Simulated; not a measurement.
**Atomic calculation for Zn⁶⁺**

The zinc ion Zn⁶⁺ in the configuration [Ne] 3s2 3p5 3d7 (3p1/2: 1, 3p3/2: 4, 3d3/2: 4, 3d5/2: 3). Computed at this level: Dirac Kohn-Sham, BLYP, spin-unpolarised, spherical densities, finite nucleus (the in-house radial solver).

## Summary

```
                       quantity                      value
                        outcome                  converged
                   total energy         −1781.5236 hartree
                 kinetic energy          1814.9590 hartree
        electron–nucleus energy         −4187.8189 hartree
                 Hartree energy         659.174192 hartree
    exchange–correlation energy         −67.837888 hartree
radius at density 0.001 e/bohr³                  2.13 bohr
                 SCF iterations                         17
                       hardware  1 CPU thread, shared host
```

## The input
```
Z 30
configuration [Ne] 3s2 3p1 3p4 3d4 3d3
relativity Dirac
functional b88,lyp
spin unpolarised
j_filling energy
nucleus finite rms 3.9283 fm
c 137.035999084
```

Energies in input and log are in hartree, lengths in bohr (the nuclear radius in fm).

## Output
```
1s1/2   1   2.0000        -354.91453474
2s1/2   1   2.0000         -47.32935617
2p1/2   1   2.0000         -42.27136833
2p3/2   1   4.0000         -41.39182474
3s1/2   1   2.0000          -9.14595558
3p1/2   1   1.0000          -7.51395070
3p3/2   1   4.0000          -7.38856391
3d3/2   1   4.0000          -4.63747746
3d5/2   1   3.0000          -4.61898433
Etot -1781.5235746068088
Ekin 1814.9590269019427
Encl -4187.818905581455
Eh 659.1741917096177
Exc -67.83788763691462
err 3.1692831006414564e-09
it 17
```

## Orbitals

| orbital | occupation | energy (eV) | ⟨r⟩ (bohr) | outer maximum (bohr) |
| --- | --- | --- | --- | --- |
| 1s | 2 | −9657.7 | 0.05030 | 0.0329 |
| 2s | 2 | −1287.9 | 0.2258 | 0.189 |
| 2p1/2 | 2 | −1150.3 | 0.1957 | 0.150 |
| 2p3/2 | 4 | −1126.3 | 0.1991 | 0.153 |
| 3s | 2 | −248.874 | 0.6578 | 0.580 |
| 3p1/2 | 1 | −204.465 | 0.6689 | 0.575 |
| 3p3/2 | 4 | −201.053 | 0.6776 | 0.582 |
| 3d3/2 | 4 | −126.192 | 0.7011 | 0.528 |
| 3d5/2 | 3 | −125.689 | 0.7040 | 0.530 |

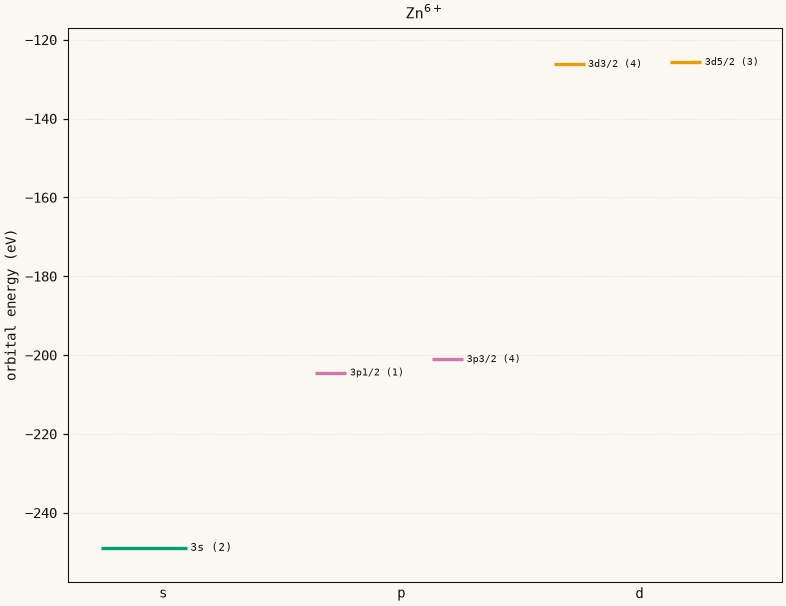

Fig. 1: The outer levels are drawn by angular momentum (occupations in brackets, the lower j at the left of each column). The highest occupied level is 3d5/2 at −125.7 eV. From the top down the occupied levels run 3d5/2 (−125.7 eV), 3d3/2 (−126.2 eV), 3p3/2 (−201.1 eV), 3p1/2 (−204.5 eV), 3s (−248.9 eV). Spin-orbit splittings: 3d 0.503 eV, 3p 3.41 eV.

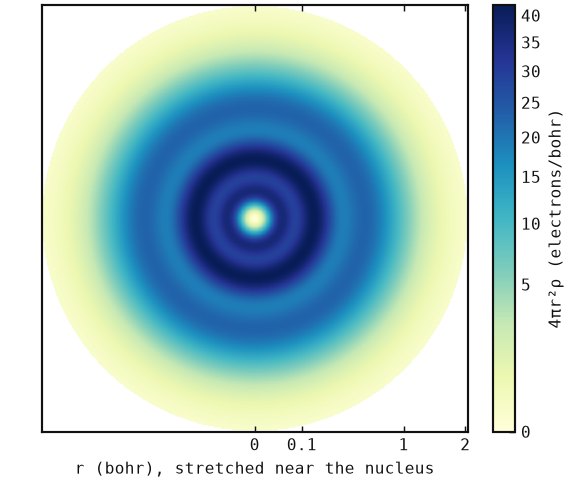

Fig. 2: The radial density 4πr²ρ as a disc about the nucleus, with the radius drawn as r to the power 0.5. There are 3 maxima, at r = 0.0350, 0.159 and 0.549 bohr, parted by minima at 0.0755 and 0.365 bohr, inside which lie 2.1 and 11.0 electrons.

Run time: the run behind this took 0.11 s (wall time) on one thread (processor not recorded).
